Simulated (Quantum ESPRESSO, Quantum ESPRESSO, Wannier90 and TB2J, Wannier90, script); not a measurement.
# TB2J couplings of MnS2 against self-consistent energies

How well do couplings taken about one state of MnS2 predict the energy of another order?

Program: Quantum ESPRESSO, Wannier90 and TB2J. Level of theory: PBE with U = 4 eV on Mn, plane waves, collinear spins. Results are calculated unless marked as measured.

**1. The starting structure**

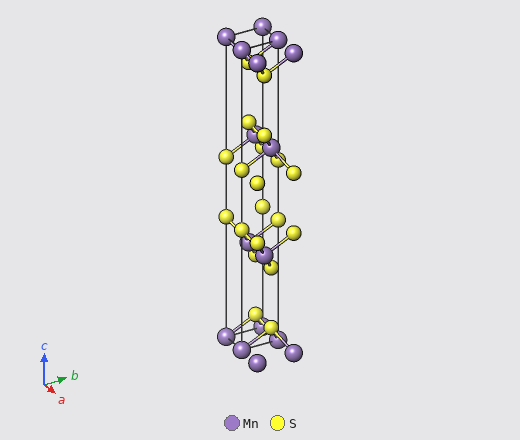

The starting structure, seen slightly off an axis (manganese light purple, sulfur yellow). 2×1×1 cells are drawn. This picture shows the conventional cell, with its axes. Bonds to atoms that aren't drawn are left out. Some periodic images of atoms are drawn too.

The cell is taken from the Materials Project. The cell comes from a database of computed structures and need not be a phase that has been made.

**2. Collinear state**

Isotropic couplings come from the two spin channels of a collinear state, so this run has no spin–orbit coupling. It also sets the energy scale for the windows.

Starting order: parallel moments.

The input, scf.in:

```
&control
  calculation = 'scf', prefix = 'w', outdir = './tmp', pseudo_dir = './pseudo'
/
&system
  ibrav = 0, nat = 3, ntyp = 2
  ecutwfc = 72
  occupations = 'smearing', smearing = 'fd', degauss = 0.003675
  nbnd = 21
  nspin = 2
  starting_magnetization(1) = 0.450
/
&electrons
  conv_thr = 1e-09, mixing_beta = 0.4, mixing_mode = 'plain', electron_maxstep = 100
/
CELL_PARAMETERS angstrom
 1.68107910 0.97057147 6.52837684
 -1.68107910 0.97057147 6.52837684
 0.00000000 -1.94114294 6.52837684
ATOMIC_SPECIES
 Mn 1.0 Mn.upf
 S 1.0 S.upf
ATOMIC_POSITIONS crystal
 Mn 0.00000000 0.00000000 0.00000000
 S 0.59992910 0.59992910 0.59992910
 S 0.40007090 0.40007090 0.40007090
K_POINTS automatic
 6 6 6 0 0 0
HUBBARD ortho-atomic
 U Mn-3d 4.0
```

The run is started by

```
$ OMP_NUM_THREADS=1 mpirun -n 4 pw.x -nk 4 -in scf.in > scf.out
```

Output:

```text
[excerpt: banner, timings and solver notes left out]
Program PWSCF v.7.5 starts
     bravais-lattice index     =            0
     lattice parameter (alat)  =      12.8706  a.u.
     unit-cell volume          =     431.2894 (a.u.)^3
     number of atoms/cell      =            3
     number of atomic types    =            2
     number of electrons       =        27.00
     number of Kohn-Sham states=           21
     kinetic-energy cutoff     =      72.0000  Ry
     charge density cutoff     =     288.0000  Ry
     scf convergence threshold =      1.0E-09
     mixing beta               =       0.4000
     number of iterations used =            8  plain     mixing
     Exchange-correlation= PBE
                           (   1   4   3   4   0   0   0)
     Hubbard projectors: ortho-atomic
     Hubbard parameters of DFT+U (Dudarev formulation) in eV:
     U(Mn-3d) =  4.0000
     Internal variables: lda_plus_u =T, lda_plus_u_kind = 0
     Internal variables: orbital_resolved =F, hub_pot_fix =F, apply_U = F
     celldm(1)=  12.870650  celldm(2)=   0.000000  celldm(3)=   0.000000
     celldm(4)=   0.000000  celldm(5)=   0.000000  celldm(6)=   0.000000
     crystal axes: (cart. coord. in units of alat)
               a(1) = (   0.246824   0.142504   0.958525 )
               a(2) = (  -0.246824   0.142504   0.958525 )
               a(3) = (   0.000000  -0.285007   0.958525 )
     reciprocal axes: (cart. coord. in units 2 pi/alat)
               b(1) = (  2.025739  1.169561  0.347756 )
               b(2) = ( -2.025739  1.169561  0.347756 )
               b(3) = ( -0.000000 -2.339122  0.347756 )
     PseudoPot. # 1 for Mn read from file:
     ./pseudo/Mn.upf
     Pseudo is Norm-conserving + core correction, Zval = 15.0
     Generated using ONCVPSP code by D. R. Hamann
     PseudoPot. # 2 for S  read from file:
     ./pseudo/S.upf
     Pseudo is Norm-conserving + core correction, Zval =  6.0
     Generated using ONCVPSP code by D. R. Hamann
     atomic species   valence    mass     pseudopotential
     Mn               15.00     1.00000     Mn( 1.00)
     S                 6.00     1.00000     S ( 1.00)
     Starting magnetic structure
     atomic species   magnetization
     Mn              0.450
     S               0.000
     12 Sym. Ops., with inversion, found
[... cut ...]
     3.3517   4.2348   4.8152   5.2175   8.0400   8.6256   8.9894   9.1227
     9.3966  13.1038  13.3514  15.0562  15.7030
          k =-0.0000 1.5594 0.1159 (  4452 PWs)   bands (ev):
   -72.2241 -40.8404 -40.8350 -40.8243  -7.1168  -6.2685   1.2595   1.8417
     3.0955   3.4042   4.3901   4.4003   7.8409   8.8374   8.9263   9.4811
     9.5333  11.9682  13.7041  13.8748  16.2809
          k = 1.6881 0.9746-0.2318 (  4464 PWs)   bands (ev):
   -72.2251 -40.8372 -40.8263 -40.8209  -7.9391  -6.5495   1.9465   2.4410
     3.3524   4.2427   4.7638   5.2139   8.0343   8.6237   8.9120   9.1666
     9.4066  13.1250  13.5557  15.1560  15.3185
          k = 1.6881 0.5848-0.1739 (  4458 PWs)   bands (ev):
   -72.2244 -40.8356 -40.8355 -40.8248  -7.3599  -6.3277   1.7755   2.1503
     3.0625   3.1972   4.1348   4.7126   8.5187   8.6190   8.6804   9.0584
     9.3902  13.1065  14.2583  14.9417  15.6549
          k = 0.0000 0.0000-0.5216 (  4456 PWs)   bands (ev):
   -72.2255 -40.8383 -40.8192 -40.8192  -8.2637  -6.7033   1.6865   3.3286
     3.3286   4.1836   5.8624   5.8624   7.9801   7.9801   8.8831   9.7475
     9.7475  12.0793  13.7180  14.3486  15.0445
     the Fermi energy is     6.2756 ev
!    total energy              =    -261.92422712 Ry
     estimated scf accuracy    <          5.9E-10 Ry
     smearing contrib. (-TS)   =      -0.00021998 Ry
     internal energy E=F+TS    =    -261.92400714 Ry
     The total energy is F=E-TS. E is the sum of the following terms:
     one-electron contribution =    -235.87706055 Ry
     hartree contribution      =     125.94496998 Ry
     xc contribution           =     -49.33207522 Ry
     ewald contribution        =    -102.80445714 Ry
     Hubbard energy            =       0.14461579 Ry
     total magnetization       =     3.00 Bohr mag/cell
     absolute magnetization    =     4.43 Bohr mag/cell
     convergence has been achieved in  12 iterations
     XML data file, charge density, pseudopotentials, collected wavefunctions
     Called by init_run:
     Called by electrons:
     Called by c_bands:
     Called by *egterg:
     Called by h_psi:
                                        0.00s GPU  (     750 calls)
     General routines
     Parallel routines
     Hubbard U routines
=------------------------------------------------------------------------------=
   JOB DONE.
=------------------------------------------------------------------------------=
=------------------------------------------------------------------------------=
   JOB DONE.
=------------------------------------------------------------------------------=
```

Elapsed: 65 s, on 4 MPI ranks of Intel Xeon Platinum 8488C (Sapphire Rapids), shared host.

This step gave:

| Property | Result |
| --- | --- |
| Fermi energy | 6.276 eV |
| magnetization | 3 μB |
| absolute magnetization | 4.43 μB |

Spin moment in the sphere by atom:

```
atom  spin moment in the sphere (μB)
 Mn1                            3.43
  S2                           -0.26
  S3                           -0.26
```

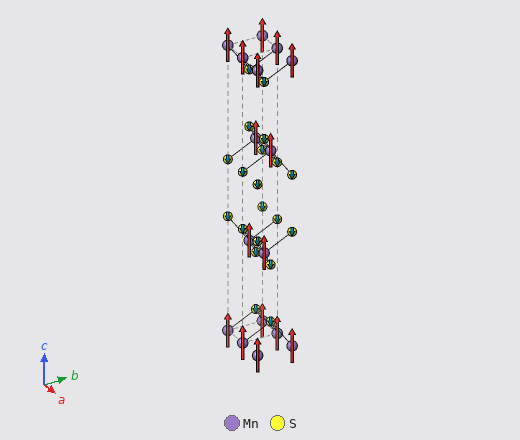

Spin moment in the sphere as arrows, the longest 3.43 μB. Up and down stand for the sign. Arrows give size and sign along the axis of quantisation, drawn up and down the page. Each arrow also spans its atom, so small moments look longer than they are. The two directions have two colours. Bonds to atoms that aren't drawn are left out. 2×1×1 conventional cells are drawn. Some periodic images of atoms are drawn too.

The run ends ferromagnetic, in the typed pattern.

**3. States on the Wannier mesh**

This interface needs every point of a uniform mesh, without symmetry, and many empty states for the outer window.

The input, nscf.in:

```
&control
  calculation = 'nscf', prefix = 'w', outdir = './tmp', pseudo_dir = './pseudo', verbosity = 'low'
/
&system
  ibrav = 0, nat = 3, ntyp = 2
  ecutwfc = 72
  occupations = 'smearing', smearing = 'fd', degauss = 0.003675
  nbnd = 27
  nspin = 2
  starting_magnetization(1) = 0.450
  nosym = .true., noinv = .true.
/
&electrons
  conv_thr = 1e-09, mixing_beta = 0.4, mixing_mode = 'plain', electron_maxstep = 100, diago_full_acc = .true.
/
CELL_PARAMETERS angstrom
 1.68107910 0.97057147 6.52837684
 -1.68107910 0.97057147 6.52837684
 0.00000000 -1.94114294 6.52837684
ATOMIC_SPECIES
 Mn 1.0 Mn.upf
 S 1.0 S.upf
ATOMIC_POSITIONS crystal
 Mn 0.00000000 0.00000000 0.00000000
 S 0.59992910 0.59992910 0.59992910
 S 0.40007090 0.40007090 0.40007090
K_POINTS crystal
64
 0.0000000000 0.0000000000 0.0000000000 0.01562500
 0.0000000000 0.0000000000 0.2500000000 0.01562500
 0.0000000000 0.0000000000 0.5000000000 0.01562500
 ... (the rest of the uniform mesh)
HUBBARD ortho-atomic
 U Mn-3d 4.0
```

The run is started by

```
$ OMP_NUM_THREADS=1 mpirun -n 4 pw.x -nk 4 -in nscf.in > nscf.out
```

Output:

```text
[excerpt: banner, timings and solver notes left out]
[banner, memory and clock lines left out]
     bravais-lattice index     =            0
     lattice parameter (alat)  =      12.8706  a.u.
     unit-cell volume          =     431.2894 (a.u.)^3
     number of atoms/cell      =            3
     number of atomic types    =            2
     number of electrons       =        27.00
     number of Kohn-Sham states=           27
     kinetic-energy cutoff     =      72.0000  Ry
     charge density cutoff     =     288.0000  Ry
[...]
0.000  0.120 -0.000 -0.000  0.152
     Number of occupied Hubbard levels =    5.3643
     Atomic wfc used for Hubbard projectors are orthogonalized
     Starting wfcs are   18 randomized atomic wfcs +    9 random wfcs
     Band Structure Calculation
     End of band structure calculation
     Number of k-points >= 100: set verbosity='high' to print the bands.
     the Fermi energy is     6.1063 ev
     (compare with:     6.2756 eV, computed in scf)
     XML data file, pseudopotentials, collected wavefunctions
                                        0.00s GPU  (    1782 calls)
     Hubbard U routines
     Hubbard U routines
```

Elapsed: 2.1 min, on 4 MPI ranks; 8.3 min of CPU time.

**4. The interface to Wannier90, spin up**

Overlaps and projections are written for Wannier90; the same call with spin_component = 'down' serves the other channel.

The input, pw2wan.in:

```
&inputpp
  outdir = './tmp', prefix = 'w', seedname = 'w_up'
  write_mmn = .true., write_amn = .true., spin_component = 'up'
/
```

The run is started by

```
$ OMP_NUM_THREADS=1 mpirun -n 4 pw2wannier90.x -in pw2wan.in > pw2wannier90_up.out
```

Output:

```text
[excerpt: banner, timings and solver notes left out]
[banner, memory and clock lines left out]
     Reading nscf_save data
     ./tmp/w.save/
     IMPORTANT: XC functional enforced from input :
     Exchange-correlation= PBE
                           (   1   4   3   4   0   0   0)
     Any further DFT definition will be discarded
     Please, verify this is what you really want
     Reading collected, re-writing distributed wavefunctions
      Spin CASE ( up )
  Wannier mode is: standalone
  -----------------
  *** Reading nnkp
  -----------------
[...]
[... cut ...]
    0.000000   -0.000000    1.150432  1  2  1    1.000000
    0.000000   -0.000000    1.150432  1  3  1    1.000000
  Reading data about k-point neighbours
  All neighbours are found
  Opening pp-files
  *** Compute  A projections
  Number of local k points =      128
  AMN calculated
  ---------------
  *** Compute  M
  ---------------
  Number of local k points =      128
  MMN calculated
  *** Orbital terms are not computed
  *** SHC terms are not computed
  ----------------
  *** Write bands
  ----------------
  *** Plot info is not printed
  *** Parity info is not printed
  ------------
  *** Stop pp
  ------------
     Internal routines:
     Internal routines:
```

Elapsed: 13 s, on 4 MPI ranks.

**5. Wannier90, spin up**

Wannier90 first disentangles the subspace, then fixes the gauge.

The input, w_up.win:

```
num_wann = 14
num_bands = 23
exclude_bands = 1-4
dis_win_max = 19.09
dis_froz_max = 8.28
dis_num_iter = 200
dis_conv_tol = 1e-7
dis_mix_ratio = 0.8
num_iter = 100
conv_tol = 1e-6
conv_window = 4
num_print_cycles = 50
guiding_centres = true
write_hr = true
write_xyz = true
begin projections
f=0.000000,0.000000,0.000000:s;d
f=0.599929,0.599929,0.599929:s;p
f=0.400071,0.400071,0.400071:s;p
end projections
begin unit_cell_cart
ang
 1.68107910 0.97057147 6.52837684
 -1.68107910 0.97057147 6.52837684
 0.00000000 -1.94114294 6.52837684
end unit_cell_cart
begin atoms_frac
Mn 0.00000000 0.00000000 0.00000000
S 0.59992910 0.59992910 0.59992910
S 0.40007090 0.40007090 0.40007090
end atoms_frac
mp_grid = 4 4 4
begin kpoints
 0.0000000000 0.0000000000 0.0000000000
 0.0000000000 0.0000000000 0.2500000000
 0.0000000000 0.0000000000 0.5000000000
 ... (the rest of the uniform mesh)
end kpoints
```

The run is started by

```
$ OMP_NUM_THREADS=1 mpirun -n 4 wannier90.x w_up > wannier90_up.out
```

Output:

```text
[excerpt: banners, tables of k-points and intermediate centres left out]
                                    SYSTEM
                                    ------
                              Lattice Vectors (Ang)
                    a_1     1.681079   0.970571   6.528377
                    a_2    -1.681079   0.970571   6.528377
                    a_3     0.000000  -1.941143   6.528377
                   Unit Cell Volume:      63.91049  (Ang^3)
                        Reciprocal-Space Vectors (Ang^-1)
                    b_1     1.868795   1.078949   0.320814
[...]
 All done: wannier90 exiting
```

Read from the output:

```
gauge-invariant spread : 13.12 Å²
diagonal spread        : 0.008667 Å²
off-diagonal spread    : 2.563 Å²
total spread           : 15.69 Å²
```

Interpolated by postw90 (geninterp) along a path through the zone, the model misses the run's bands near the Fermi energy by 44 meV r.m.s. (148 meV at most).

**6. Wannier90, spin down**

w_dn.win is the same file as w_up.win; the overlaps are those of the other spin channel.

The run is started by

```
$ OMP_NUM_THREADS=1 mpirun -n 4 wannier90.x w_dn > wannier90_dn.out
```

Output:

```text
[excerpt: banners, tables of k-points and intermediate centres left out]
                                    SYSTEM
                                    ------
                              Lattice Vectors (Ang)
                    a_1     1.681079   0.970571   6.528377
                    a_2    -1.681079   0.970571   6.528377
                    a_3     0.000000  -1.941143   6.528377
                   Unit Cell Volume:      63.91049  (Ang^3)
                        Reciprocal-Space Vectors (Ang^-1)
                    b_1     1.868795   1.078949   0.320814
[...]
 All done: wannier90 exiting
```

Wannier90's subspace iteration was stopped at its cap, which is common practice; the check of the interpolation is the first test of the model.

Read from the output:

| Quantity | Value |
| --- | --- |
| gauge-invariant spread | 12.20 Å² |
| diagonal spread | 0.03665 Å² |
| off-diagonal spread | 2.603 Å² |
| total spread | 14.84 Å² |

Interpolated by postw90 (geninterp) along a path through the zone, the model misses the run's bands near the Fermi energy by 10 meV r.m.s. (44 meV at most).

(Continued in part 2 of 2.)

[Logs and program files are shortened in this print: banners, set-up blocks, solver, clock and traceback lines can be left out without a mark of their own.]

[Logs are printed without paths, hosts, clocks, repeated set-up lines and the standing remarks that a program may print on its own settings, such as how far it seeks lower states.]

[Hosts, paths, dates, database ids (printed as entryN), source tags and the programs' standing remarks are cut or masked in the printed files.]

[Where a cell is said to come from a database of computed structures, the database is the Materials Project.]

[Lattice constants of own cells that a recipe calls measured were typed without a cited source.]
